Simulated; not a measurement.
# Y4MnI3: what a guessed cell relaxes into, part 3 of 3

Aim: relax a trial structure of Y4MnI3 and see where it ends.

DFT PBE, scalar-relativistic, plane waves, PAW.

## (4) Relaxation on the finer mesh

The end of the coarse run is made exact in the group found at a tolerance of 0.06 Å and reduced to its primitive cell.

The input, input.yaml:

```yaml
crystal:
  lattice:
    - [5.1402210515, 0.0, 0.0]
    - [0.0, 5.1402210515, 0.0]
    - [0.0, 0.0, 10.3939372366]
  atoms:
    - { symbol: "Y", position: [0.0, 0.5, 0.3455769574], spin: -0.29 }
    - { symbol: "Y", position: [0.0, 0.5, 0.6544230426], spin: -0.29 }
    - { symbol: "Y", position: [0.5, 0.0, 0.3455769574], spin: -0.29 }
    - { symbol: "Y", position: [0.5, 0.0, 0.6544230426], spin: -0.29 }
    - { symbol: Mn, position: [0.0, 0.0, 0.5], spin: 2.92 }
    - { symbol: I, position: [0.5, 0.5, 0.175457767] }
    - { symbol: I, position: [0.5, 0.5, 0.824542233] }
    - { symbol: I, position: [0.0, 0.0, 0.0] }
basis:
  ecutwfc: 420
kpoints:
  mp_grid: { grid: [8, 8, 4] }
hamiltonian:
  xc: pbe
scf:
  occupations: { method: gaussian, width: 0.1 }
output:
  forces: true
  stress: true
  eigenvalues: true
  populations: true
  write_density: true
  write_potential: true
  elf: true
  volumetric_format: npy
magnetization:
  spin_polarized: true
relax:
  adjacent_minimum: "off"
  f_tol: 0.01
  max_steps: 80
  cell: { stress_tol: 0.05 }
```

The run is started by

```bash
dft run input.yaml --threads 1 --pin off --max-ram 2560MiB --backend cpu --events-out ev --progress --plain --runs-dir out
```

Output:

```text
Warning: RAYON_NUM_THREADS=1 ignored (pool sized by the plan → 1); use --threads N
Engine: dft, x86_64-unknown-linux-gnu
Pseudopotentials: kind: paw
Pseudopotential: Y, paw, valence charge 11, recommended cutoff 420 eV (normal), Y.paw
Pseudopotential: Mn, paw, valence charge 15, recommended cutoff 420 eV (normal), Mn.paw
Pseudopotential: I, paw, valence charge 17, recommended cutoff 420 eV (normal), I.paw
Functional definition: PBE
  parameter kappa = 0.804
  parameter beta = 0.06672455060314922
  exchange = pbe_x(kappa = kappa, mu = beta*pi^2/3)
  correlation = pbe_c(beta = beta)
Crystal: 8 atoms, lattice volume = 274.627 Å³
Basis set: ecut = 420 eV, 5355 PW (Γ), exchange–correlation on 72×72×144 points (8 copies of the dense FFT grid, shifted against one another)
Bands: 69, of which v1, the nominal top of the filled ones, is band 55 counted from 1 (54 counted from 0)
Symmetry: 16 space group operations
Space group: P4/mmm (ITA 123), of the structure as read, at distance tolerance 6.5e-5 Å
Magnetic group: BNS 123.339 (UNI 999), of the structure as read, at distance tolerance 6.5e-5 Å
k-points: 45 of 256
Non-local potential: Y, projectors of the file, l = 0: 3, l = 1: 2, l = 2: 2, l = 3: 1
Non-local potential: Mn, projectors of the file, l = 0: 3, l = 1: 2, l = 2: 3, l = 3: 1
Non-local potential: I, projectors of the file, l = 0: 2, l = 1: 2, l = 2: 2, l = 3: 2
PAW form: soft (Blöchl's): semilocal exchange-correlation on the pseudo side does not see the compensation charge
PAW one-centre angular grid: Y, 590 points (default); XC on 64 Gauss nodes
PAW one-centre angular grid: Mn, 590 points (default); XC on 64 Gauss nodes
PAW one-centre angular grid: I, 590 points (default); XC on 64 Gauss nodes
Initial density: superposition of atomic densities (chi_scale 0.1, normalization cell, long waves 90 % of neutral atoms (reshape's long-wave potential 1.90 eV rms, cloud 3.29 Å wide))
Starting moments: Σ|m| = 4.08 μB on 5 of 8 sites
Initial wavefunctions: pseudopotential atomic-orbital guess
Functional: x = pbe(κ = 0.804, μ = 0.2195149727645171), c = pbe(β = 0.06672455060314922)
SCF iter   1: F=—  HF=-41880.215642 eV  |F-HF|=—  |Δ(HF+E_count)|=         —  Δρ=7.34e-2 (↑7.04e-2 ↓7.34e-2)  dr2=6.11e2  dr2_m=1.42e-1  M=1.835 μB ∫|m|=3.259 μB  β_m=0.30  ethr=3.10e-3  ⟨swp⟩=6.9  Hψ=24042  notcnv=0
Mixer restart at iter 1: flushing history
preconditioner: auto → Kerker (q_TF=auto, 2.342 Å⁻¹)  [metal: Δε(μ)=0.003 eV  Ē_g=5.256 eV  σ=0.100 eV  W_gap=0.02  n_scr=54 (ndim 8)  ℏωp=14.2 eV  f_vac=0.026  D(μ)=7.34/eV (n_scr^D=54)]
spin=Collinear: Kerker preconditioning applied to the charge; magnetization (m = ρ↑ − ρ↓) channel mixes plain (no charge-response kernel on spin).
SCF iter   2: F=—  HF=-41862.192867 eV  |F-HF|=—  |Δ(HF+E_count)|=    1.80e1  Δρ=5.11e-2 (↑4.76e-2 ↓5.11e-2)  dr2=3.93e2  dr2_m=2.19e-1  M=1.508 μB ∫|m|=3.138 μB  β_m=0.62  ethr=3.10e-3  ⟨swp⟩=4.0  Hψ=13972  notcnv=0  defer=602
SCF iter   3: F=—  HF=-41844.434174 eV  |F-HF|=—  |Δ(HF+E_count)|=    1.78e1  Δρ=6.64e-2 (↑6.64e-2 ↓5.91e-2)  dr2=5.75e1  dr2_m=9.63e-2  M=0.507 μB ∫|m|=3.475 μB  β_m=0.50  ethr=3.10e-3  ⟨swp⟩=6.6  Hψ=18347  notcnv=0  defer=572
SCF iter   4: F=—  HF=-41836.215398 eV  |F-HF|=—  |Δ(HF+E_count)|=    8.22e0  Δρ=2.83e-2 (↑2.83e-2 ↓2.38e-2)  dr2=1.41e1  dr2_m=6.96e-2  M=0.116 μB ∫|m|=3.801 μB  β_m=0.71  ethr=3.10e-3  ⟨swp⟩=6.6  Hψ=15240  notcnv=0  defer=588
SCF iter   5: F=—  HF=-41836.336452 eV  |F-HF|=—  |Δ(HF+E_count)|=   1.21e-1  Δρ=1.22e-2 (↑1.22e-2 ↓1.22e-2)  dr2=5.08e0  dr2_m=3.60e-2  M=0.383 μB ∫|m|=3.678 μB  β_m=0.86  ethr=3.10e-3  ⟨swp⟩=4.8  Hψ=14033  notcnv=0  defer=553
SCF iter   6: F=—  HF=-41835.198375 eV  |F-HF|=—  |Δ(HF+E_count)|=    1.14e0  Δρ=5.58e-3 (↑5.58e-3 ↓4.00e-3)  dr2=6.11e-1  dr2_m=1.72e-2  M=0.551 μB ∫|m|=3.804 μB  β_m=0.88  ethr=3.10e-3  ⟨swp⟩=3.5  Hψ=10148  notcnv=0  defer=532
SCF iter   7: F=—  HF=-41835.161627 eV  |F-HF|=—  |Δ(HF+E_count)|=         —  Δρ=7.58e-3 (↑5.05e-3 ↓7.58e-3)  dr2=1.75e-1  dr2_m=9.05e-2  M=0.656 μB ∫|m|=4.277 μB  β_m=0.88  ethr=5.56e-4  ⟨swp⟩=3.0  Hψ=11859  notcnv=0  defer=520
SCF iter   8: F=—  HF=-41835.172656 eV  |F-HF|=—  |Δ(HF+E_count)|=   1.10e-2  Δρ=4.36e-3 (↑2.43e-3 ↓4.36e-3)  dr2=8.70e-2  dr2_m=2.47e-2  M=0.683 μB ∫|m|=4.488 μB  β_m=0.89  ethr=1.60e-4  ⟨swp⟩=2.0  Hψ=7379  notcnv=0  defer=518
SCF iter   9: F=—  HF=-41835.164478 eV  |F-HF|=—  |Δ(HF+E_count)|=   8.18e-3  Δρ=1.15e-3 (↑1.15e-3 ↓5.80e-4)  dr2=8.25e-3  dr2_m=5.38e-4  M=0.705 μB ∫|m|=4.740 μB  β_m=0.97  ethr=7.91e-5  ⟨swp⟩=2.4  Hψ=8554  notcnv=0  defer=517
SCF iter  10: F=—  HF=-41835.165116 eV  |F-HF|=—  |Δ(HF+E_count)|=   6.39e-4  Δρ=4.46e-4 (↑2.36e-4 ↓4.46e-4)  dr2=2.15e-3  dr2_m=1.06e-4  M=0.678 μB ∫|m|=4.773 μB  β_m=0.98  ethr=7.50e-6  ⟨swp⟩=2.2  Hψ=12054  notcnv=0  defer=509
SCF iter  11: F=—  HF=-41835.164901 eV  |F-HF|=—  |Δ(HF+E_count)|=   2.15e-4  Δρ=1.80e-4 (↑1.80e-4 ↓1.33e-4)  dr2=4.46e-4  dr2_m=4.95e-6  M=0.660 μB ∫|m|=4.770 μB  β_m=0.99  ethr=1.95e-6  ⟨swp⟩=2.3  Hψ=10598  notcnv=0  defer=510
SCF iter  12: F=—  HF=-41835.164974 eV  |F-HF|=—  |Δ(HF+E_count)|=   7.30e-5  Δρ=1.16e-4 (↑1.16e-4 ↓1.15e-4)  dr2=1.73e-4  dr2_m=2.55e-7  M=0.658 μB ∫|m|=4.771 μB  β_m=0.92  ethr=4.05e-7  ⟨swp⟩=2.0  Hψ=7608  notcnv=0  defer=510
SCF iter  13: F=—  HF=-41835.164953 eV  |F-HF|=—  |Δ(HF+E_count)|=   2.09e-5  Δρ=9.77e-5 (↑9.77e-5 ↓8.32e-5)  dr2=1.01e-4  dr2_m=5.28e-7  M=0.660 μB ∫|m|=4.772 μB  β_m=0.79  ethr=1.57e-7  ⟨swp⟩=2.6  Hψ=11289  notcnv=0  defer=508
SCF iter  14: F=—  HF=-41835.164955 eV  |F-HF|=—  |Δ(HF+E_count)|=   1.14e-6  Δρ=5.93e-5 (↑5.84e-5 ↓5.93e-5)  dr2=4.54e-5  dr2_m=1.07e-7  M=0.659 μB ∫|m|=4.772 μB  β_m=0.89  ethr=9.17e-8  ⟨swp⟩=2.0  Hψ=6506  notcnv=0  defer=508
SCF iter  15: F=—  HF=-41835.164939 eV  |F-HF|=—  |Δ(HF+E_count)|=   1.59e-5  Δρ=6.73e-6 (↑5.46e-6 ↓6.73e-6)  dr2=6.88e-7  dr2_m=6.91e-9  M=0.658 μB ∫|m|=4.771 μB  β_m=0.81  ethr=4.13e-8  ⟨swp⟩=2.4  Hψ=7209  notcnv=0  defer=508
SCF iter  16: F=—  HF=-41835.164939 eV  |F-HF|=—  |Δ(HF+E_count)|=   8.13e-8  Δρ=4.27e-6 (↑2.20e-6 ↓4.27e-6)  dr2=1.63e-7  dr2_m=5.76e-9  M=0.658 μB ∫|m|=4.771 μB  β_m=0.91  ethr=6.26e-10  ⟨swp⟩=2.3  Hψ=10032  notcnv=0  defer=508
SCF iter  17: F=—  HF=-41835.164939 eV  |F-HF|=—  |Δ(HF+E_count)|=   5.97e-8  Δρ=1.69e-6 (↑1.69e-6 ↓8.10e-7)  dr2=1.39e-8  dr2_m=2.63e-9  M=0.658 μB ∫|m|=4.771 μB  β_m=0.95  ethr=1.49e-10  ⟨swp⟩=2.5  Hψ=7967  notcnv=0  defer=509
SCF iter  18: F=—  HF=-41835.164939 eV  |F-HF|=—  |Δ(HF+E_count)|=   6.85e-9  Δρ=3.51e-6 (↑2.25e-6 ↓3.51e-6)  dr2=1.28e-7  dr2_m=1.20e-9  M=0.658 μB ∫|m|=4.771 μB  β_m=0.98  ethr=1.26e-11  ⟨swp⟩=2.5  Hψ=11309  notcnv=0  defer=508
iter 19 did not close the SCF: its close was put off until two iterations running show no level that it waits for move by more than its bar (scf_convergence_deferred on its scf_iter line)
SCF iter  19: F=-41835.164939 eV  HF=-41835.164939 eV  |F-HF|=1.76e-8  |Δ(HF+E_count)|=   3.06e-9  Δρ=1.40e-6 (↑8.16e-7 ↓1.40e-6)  dr2=2.02e-8  dr2_m=2.63e-10  M=0.658 μB ∫|m|=4.771 μB  β_m=0.90  ethr=1.26e-11  ⟨swp⟩=19.6  Hψ=49863  notcnv=0
iter 20 did not close the SCF: its close was put off until two iterations running show no level that it waits for move by more than its bar (scf_convergence_deferred on its scf_iter line)
SCF iter  20: F=-41835.164939 eV  HF=-41835.164939 eV  |F-HF|=2.49e-9  |Δ(HF+E_count)|=  3.86e-10  Δρ=4.79e-7 (↑3.37e-7 ↓4.79e-7)  dr2=2.71e-9  dr2_m=1.91e-11  M=0.658 μB ∫|m|=4.771 μB  β_m=0.95  ethr=1.26e-11  ⟨swp⟩=6.1  Hψ=28591  notcnv=0
SCF iter  21: F=-41835.164939 eV  HF=-41835.164939 eV  |F-HF|=3.86e-10  |Δ(HF+E_count)|=  5.82e-11  Δρ=1.95e-7 (↑1.16e-7 ↓1.95e-7)  dr2=4.19e-10  dr2_m=4.58e-12  M=0.658 μB ∫|m|=4.771 μB  ethr=2.46e-12  ⟨swp⟩=5.2  Hψ=27121  notcnv=0
SCF 1 converged in 21 iterations: F = -41835.164939 eV  dr2 = 4.19e-10
relax step   1: F+E_penalty+E_count = -41835.16493880 eV  Δ(F+E_penalty+E_count) = +0.000e0 eV  max|allowed force component| = 6.902e-2 eV/Å  Δτ_max = 0.0000 Å  P = -0.128 GPa  Ω = 274.627 Å³  (21 SCF iters, dr2 threshold 1.00e-7 eV, accepted)
[... 23 lines left out ...]
relax step   2: F+E_penalty+E_count = -41835.16600608 eV  Δ(F+E_penalty+E_count) = -1.067e-3 eV  max|allowed force component| = 4.678e-2 eV/Å  Δτ_max = 0.0146 Å  P = +0.012 GPa  Ω = 273.565 Å³  energy of the carried Pulay correction = +7.374e-5 eV  (12 SCF iters, dr2 threshold 2.98e-7 eV, accepted)
[... 15 lines left out ...]
relax step   3: F+E_penalty+E_count = -41835.16699317 eV  Δ(F+E_penalty+E_count) = -9.871e-4 eV  max|allowed force component| = 4.195e-3 eV/Å  Δτ_max = 0.0056 Å  P = -0.013 GPa  Ω = 273.460 Å³  energy of the carried Pulay correction = +8.103e-5 eV  (10 SCF iters, dr2 threshold 1.37e-7 eV, accepted)
[... 15 lines left out ...]
relax step   4: F+E_penalty+E_count = -41835.16691171 eV  Δ(F+E_penalty+E_count) = +8.146e-5 eV  max|allowed force component| = 4.208e-3 eV/Å  Δτ_max = 0.0000 Å  P = -0.013 GPa  Ω = 273.460 Å³  stress off target by 3.30e-2 GPa  SCF on the basis re-selected at this cell (its energy is not comparable with the rows above)  (9 SCF iters)
basis re-selected at this cell: Δ(F+E_penalty+E_count) = +8.146e-5 eV, ΔP = +0.000 GPa vs the last step (what re-selecting the basis moved, of the pressure what is left beyond the Pulay correction that the steps carried, after the strain that the cell walked since its last selection, with what the two solves' SCF thresholds leave and, on support functions, any second-order correction that the steps lacked; it is no measure of the basis error at this ecutwfc). This SCF's stress stands 3.30e-2 GPa from its target on what of the cell is left free (relax.cell.stress_tol is 5.00e-2 GPa) and its largest allowed force component is 4.21e-3 eV/Å (relax.f_tol is 1.00e-2 eV/Å): within both
SCF converged after 9 iterations
Magnetization: 0.6976 μB (55.3488 up, 54.6512 down)
Absolute magnetization: 4.6272 μB (∫|ρ↑−ρ↓|, with the PAW one-centre terms)
Spin contamination: 1.3666 ħ² per cell (⟨S²⟩ above its minimum at these occupations)
Per-site moments (μB) at R_I (Å): [(-0.23109343309675456, 1.245995243398339), (-0.23109343309675498, 1.2459952433983388), (-0.2310934330967548, 1.245995243398339), (-0.2310934330967551, 1.2459952433983388), (2.6063538482830357, 1.2459952433983388), (-0.005369908621881345, 1.2885885045670966), (-0.005369908621881407, 1.2885885045670966), (0.0025334289484990813, 1.673644270440681)]
Free energy (F): -41835.166912 eV
Harris-Foulkes:  -41835.166912 eV  (|F-HF|=5.82e-11)
Internal energy: -41835.139826 eV  (E = F + TS)
E sigma→0 (E₀):  -41835.153369 eV
Entropy (-TS):   -0.027086 eV (-3.386 meV/atom)
Fermi energy:    8.509513 eV
--- Per-component energies (eV) ---
  E_band       = -1955.675999
  E_kinetic    = 2088.014953
  E_local      = -11458.953597  (includes V_loc(G=0)·N_el)
  E_nonlocal   = 171.858117
  E_hartree    = 5165.779767
  E_xc         = -1189.303442
  E_vxc        = -1325.006066  (∫ρ·V_xc dr)
  E_paw        = -27051.320189  (= ΣΔE_a)
  E_vpaw       = -1763.149386  (= ΣTr[D̂ρ^β])
  E_aug_tail   = -0.000027  (compensation charges beyond the density's cutoff)
  E_ewald      = -9561.215408
  E_smearing   = -0.027086  (= −TS)
  E_closure    = 0.000000  (closes the sum)
  Σ components = -41835.166912   (vs F -41835.166912, Δ=0.00e0)
--- Forces (eV/Å), atoms counted from 1 ---
  atom   1  Y      0.00000000     0.00000000     0.00054315
  atom   2  Y     -0.00000000    -0.00000000    -0.00054315
  atom   3  Y     -0.00000000    -0.00000000     0.00054315
  atom   4  Y      0.00000000     0.00000000    -0.00054315
  atom   5  Mn     0.00000000     0.00000000     0.00000000
  atom   6  I     -0.00000000     0.00000000     0.00420841
  atom   7  I      0.00000000    -0.00000000    -0.00420841
  atom   8  I     -0.00000000     0.00000000     0.00000000
  max |Σ_I F_I| component: 2.69e-17 eV/Å
--- Stress (GPa, compression-positive) ---
       -0.032966      -0.000000      -0.000000
        0.000000      -0.032966       0.000000
       -0.000000       0.000000       0.027335
  P = ⅓ Tr σ = -0.0129 GPa (-0.129 kbar)
--- Band table (eV; the first three rows and the last of 90) ---
  k-point 0 ↑: bands = ["-71.5153", "-40.4759", "-40.1335", "-40.1335", "-38.1102", "-38.1095", "-38.1095", "-38.1089", "-38.1089", "-38.1075", "-38.1047", "-38.1046", "-38.0972", "-38.0972", "-36.1640", "-36.1474", "-36.1474", "-36.0955", "-36.0946", "-34.5488", "-34.5113", "-34.5084", "-34.4722", "-14.7955", "-14.7176", "-14.6726", "-14.6726", "-14.6261", "-14.6261", "-14.4058", "-14.3424", "-14.3222", "-14.3222", "-14.2803", "-14.2803", "-6.0104", "-5.7472", "-3.6196", "2.9209", "3.7462", "3.7462", "4.0943", "4.0943", "4.1828", "4.9737", "5.6360", "6.7183", "6.7413", "6.7670", "6.7670", "6.8642", "6.8642", "6.9816", "7.5539", "8.5430", "8.5430", "8.7006", "8.7634", "9.0518", "9.4129", "9.4567", "10.5713", "10.8411", "10.9278", "10.9278", "11.0732", "11.6392", "11.6392", "12.1099"]
[... 3 lines left out ...]
--- Relaxed structure (3 steps of the walk, 3 accepted, 1 SCFs on fresh bases) ---
  F+E_penalty+E_count = -41835.16691171 eV   max|allowed force component| = 4.208e-3 eV/Å   (the final SCF, on the basis selected at the relaxed cell)
  cell:  # Å, volume = 273.4604 Å³
    - [5.130289273602652, -3.8075685382068526e-35, 4.759460672758566e-36]
    - [-3.8075685382068526e-35, 5.130289273602652, -1.7134058421930837e-34]
    - [-9.624009360119353e-36, -3.464643369642967e-34, 10.389886691721825]
  atoms:
    - { symbol: Y, position: [-9.713648021218275e-35, 0.5, 0.3464853535915057] }
    - { symbol: Y, position: [-1.0796702852852365e-34, 0.5, 0.6535146464084942] }
    - { symbol: Y, position: [0.5, -8.547351644247438e-35, 0.3464853535915057] }
    - { symbol: Y, position: [0.5, -8.547351644247438e-35, 0.6535146464084942] }
    - { symbol: Mn, position: [-2.4432765669718434e-35, 1.3926036112159996e-34, 0.5] }
    - { symbol: I, position: [0.5, 0.5, 0.17489267102787512] }
    - { symbol: I, position: [0.5, 0.5, 0.8251073289721248] }
    - { symbol: I, position: [5.372281272117423e-35, -2.9198572825811025e-35, -2.0862203567435855e-20] }
--- Löwdin populations: 8 sites ---
  site symbol       q [e]    m [muB]
     0      Y     10.8109    -0.4927
     1      Y     10.8109    -0.4927
     2      Y     10.8109    -0.4927
     3      Y     10.8109    -0.4927
     4     Mn     14.6514     2.7387
     5      I     16.9876    -0.0041
     6      I     16.9876    -0.0041
     7      I     17.5500     0.0068
  spilling = 0.005270 (of n_electrons = 110.000000)
```

Wall time 7.2 min (1 thread of Intel Xeon 6975P-C (Granite Rapids), shared host); peak memory 1.4 GiB.

Relaxation path:

```csv
step,E - E(step 1) (eV/cell),largest force component (eV/Å),pressure (GPa),volume (Å³)
1,0.0000,0.0690,-0.13,274.63
2,-0.0011,0.0468,0.01,273.57
3,-0.0021,0.0042,-0.01,273.46
4,-0.0020,0.0042,-0.01,273.46
```

Step 1 is the start. Step 4 repeats the geometry before it on a plane-wave basis chosen anew for that cell, so its energy need not be comparable with the rows above.

|  | before | after | change |
| --- | --- | --- | --- |
| a (Å) | 5.140 | 5.130 | -0.2 % |
| b (Å) | 5.140 | 5.130 | -0.2 % |
| c (Å) | 10.394 | 10.390 | 0.0 % |
| volume (Å³/atom) | 34.33 | 34.18 | -0.4 % |
| shortest distance (Å) | 3.030 | 3.021 | -0.3 % |
| space group (0.01 Å) | P4/mmm | P4/mmm | same |

Forces and stress were held to the start's 16 operations: a distortion of lower symmetry was not tested.

Per atom:

```
atom  moment in the atom's sphere (μB)  Löwdin electrons
  Y1                             -0.23             10.81
  Y2                             -0.23             10.81
  Y3                             -0.23             10.81
  Y4                             -0.23             10.81
 Mn5                              2.61             14.65
  I6                             -0.01             16.99
  I7                             -0.01             16.99
  I8                              0.00             17.55
```

The Löwdin counts miss 0.58 of the 110 electrons, which the atomic orbitals do not span, so they are no charges.

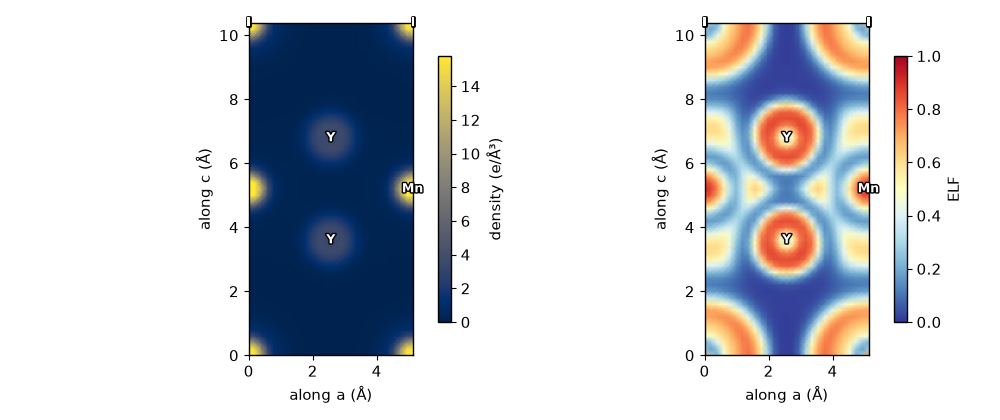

Density (left) and ELF (right) in a lattice plane of the grid's cell (edges 5.13 and 10.39 Å, at 0.000 of the third edge), which holds Y and Mn and I. Only atoms in the plane are labelled; the density scale stops at 15.80 e/Å³. Both are smooth fields of the valence electrons: close to the nuclei they are not physical.

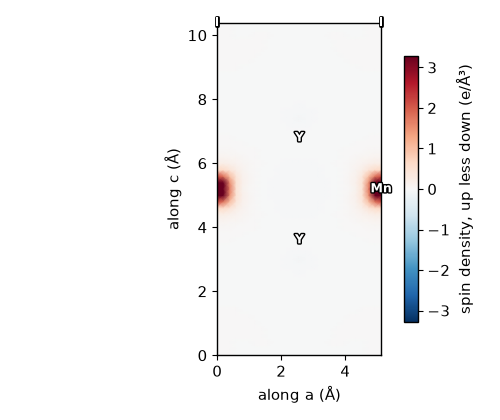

Spin density in a lattice plane of the grid's cell (edges 5.13 and 10.39 Å, at 0.000 of the third edge), which holds Y and Mn and I.

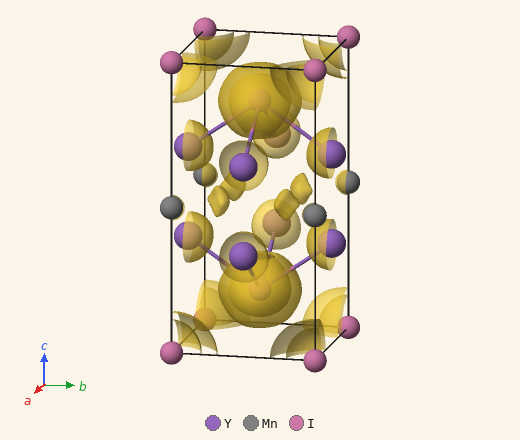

Surface of ELF = 0.70, drawn in one cell.

Outside the cores ELF peaks at 0.79 beside I, off the lines to its neighbours, 1.4 Å from I; 0.76 on the I–Y line, 1.3 Å from I; 0.74 between the atoms, 2.0 Å from Mn.

## (5) The same system, input altered

The input, input.yaml:

```yaml
crystal:
  lattice:
    - [5.1302892736, 0.0, 0.0]
    - [0.0, 5.1302892736, 0.0]
    - [0.0, 0.0, 10.3898866917]
  atoms:
    - { symbol: "Y", position: [0.0, 0.5, 0.3464853536], spin: -0.29 }
    - { symbol: "Y", position: [0.0, 0.5, 0.6535146464], spin: -0.29 }
    - { symbol: "Y", position: [0.5, 0.0, 0.3464853536], spin: -0.29 }
    - { symbol: "Y", position: [0.5, 0.0, 0.6535146464], spin: -0.29 }
    - { symbol: Mn, position: [0.0, 0.0, 0.5], spin: 2.92 }
    - { symbol: I, position: [0.5, 0.5, 0.174892671] }
    - { symbol: I, position: [0.5, 0.5, 0.825107329] }
    - { symbol: I, position: [0.0, 0.0, 0.0] }
basis:
  ecutwfc: 420
kpoints:
  mp_grid: { grid: [8, 8, 4] }
hamiltonian:
  xc: pbe
scf:
  occupations: { method: fixed }
  max_iter: 60
output:
  forces: true
  eigenvalues: true
  stress: true
magnetization:
  spin_polarized: true
```

The run is started by

```bash
dft run input.yaml --threads 1 --pin off --max-ram 2560MiB --backend cpu --events-out ev --progress --plain --runs-dir out
```

Output:

```text
Error: inconsistent input (scf.occupations.method, magnetization): a σ = 0 step fill (method: fixed, or a smearing width below the step floor) with no hard lock on the total moment puts the same N_el/2 bands in each spin channel, which gives a total moment of zero, but the starting moments sum to +1.7600 μB; make the starting moments (crystal.atoms[].spin / magnetization.per_species / magnetization.initial_magnetization) sum to zero, or set magnetization.spin_locking.lock_magnetization: hard with an even integer magnetization.initial_magnetization, or use a smearing method with a finite width, such as fermi_dirac
```

It took 0.07 s on 1 thread of Intel Xeon 6975P-C (Granite Rapids), shared host; peak memory 0.1 GiB.

## (6) Why it ended so

The program refused the input before any cycle. The line that matters: «inconsistent input (scf.occupations.method, magnetization): a σ = 0 step fill (method: fixed, or a smearing width below the step floor) with no hard lock on the total moment puts the same N_el/2 bands in each spin channel ...»

The suspect setting: scf.occupations.method is fixed. A step filling can't move electrons between bands or spin channels.

The cure: set scf.occupations.method to gaussian.

## (7) What came out

The summary covers parts 1 to 3. Changes of volume or cell count from the first structure of part 1.

| quantity | value |
| --- | --- |
| symmetry at the end (tolerance 0.05 Å) | space group P4/mmm (No. 123) |
| conventional cell | a = 5.130 Å, b = 5.130 Å, c = 10.390 Å, α = 90.00°, β = 90.00°, γ = 90.00° |
| volume | 34.18 Å³/atom |
| energy over the elements | -0.36 eV/atom |
| gap on the mesh | none (metal) |
| total moment | 0.70 μB/cell |

In words: The space group P4/mmm (No. 123) is kept, and the volume per atom grows by 11.7 % from the first guess. It lies below the elements, which doesn't yet make it stable: competing phases were not computed in this session. No finished test with a distortion of lower symmetry is shown, so the end may be a saddle point. The runs treat I without spin-orbit coupling. Other magnetic orders were not searched.
